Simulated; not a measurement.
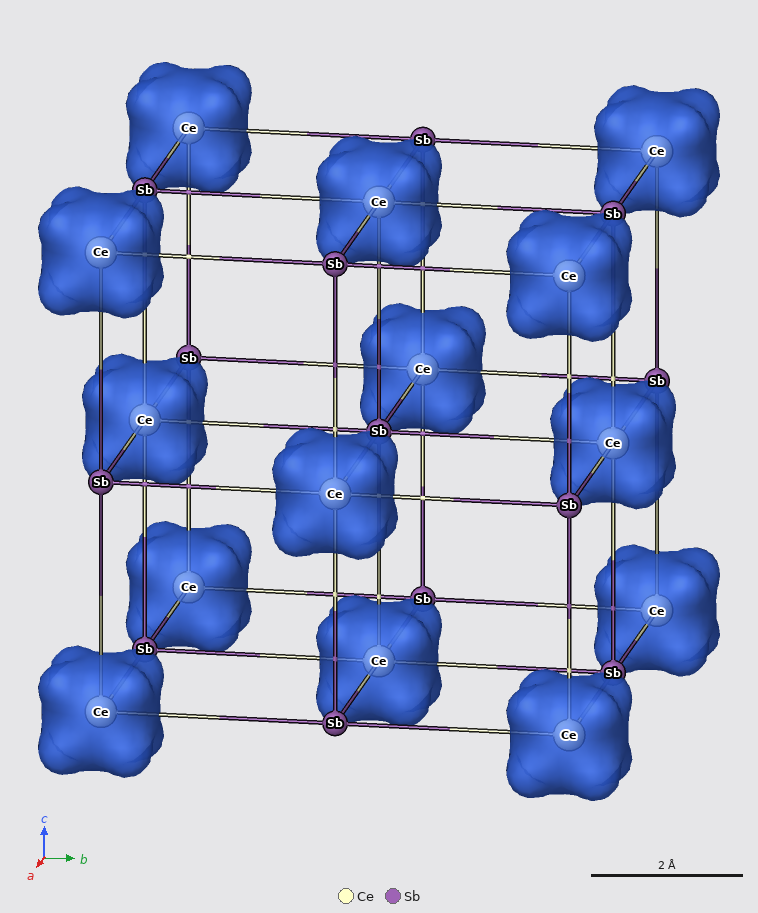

The picture shows: CeSb. Isosurface of the spin density at +0.05 e/Å³ (blue), seen slightly off an axis. Sticks mark near contacts.

Space group Fm-3m; the SCF solution may not be the lowest one; no Hubbard U on the f states and no spin–orbit coupling; spin-polarised.

All numbers below come from an electronic-structure code Kohn-Sham DFT of a periodic cell, PBE, built-in PAW.

In a PAW calculation such maps are meaningful between the atoms, not at the nuclei.

Describe the spin distribution.

The spin density sits on Ce: +0.8 μB (×4) in one cell of 8 atoms: parallel moments, as they must be, since the calculation's own cell holds one magnetic site. The cell of the calculation (2 atoms) carries 0.8 μB of net spin moment.

Timing: the PBE single point behind this (2 atoms in its input) took 4.6 s (wall time) on 2 threads of Arm Neoverse V1, with a peak memory of 0.4 GiB. The host was shared, and the program was a development build.
